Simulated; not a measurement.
# Structure of CaMg₃Si₄O₁₂

CaMg₃Si₄O₁₂, monoclinic, space group C2 (No. 5), a = 9.728 Å, b = 8.887 Å, c = 5.250 Å and β = 107.0°. The picture shows the structure after relaxing cell and atoms with PBEsol.

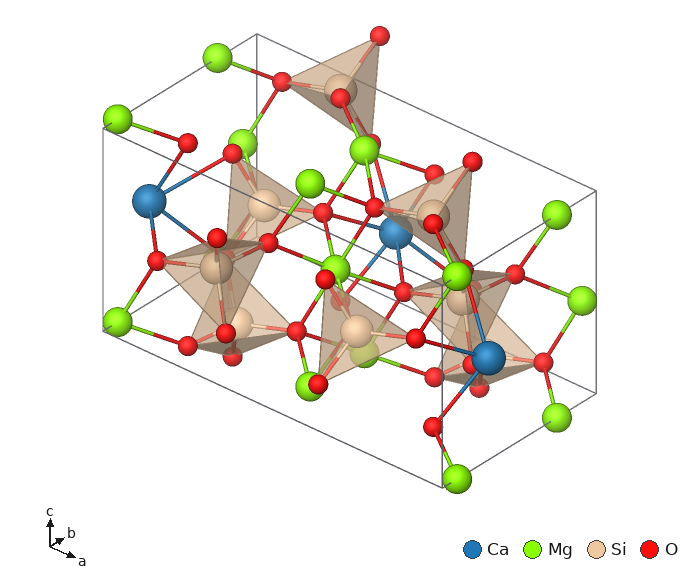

The Si atoms sit inside the shaded polyhedra. Thin lines mark the conventional cell. Atoms beyond the cell are drawn where they complete the neighbours of those inside.

Each Ca has eight O neighbours, 2.27–2.65 Å away. Of the 6 Mg atoms in the cell, 4 have six O neighbours, 2.02–2.16 Å away, at the corners of an octahedron. The other 2 have four O neighbours, 2.02–2.03 Å away. Each Si has four O neighbours, 1.60–1.68 Å away, at the corners of a distorted tetrahedron. The SiO₄ tetrahedra share corners with one another. The bonds link all atoms into one three-dimensional net.

With 2 formula units in a cell of 434.0 Å³ the density is 3.19 g/cm³. The run says nothing on whether this crystal structure is the stable one.

Measured cost: 8.2 min on 1 thread of Arm Neoverse V2, shared host (cell relaxation, PBEsol, CaMg3Si4O12, 20 atoms, k-mesh 4×4×5, cutoff 420 eV).
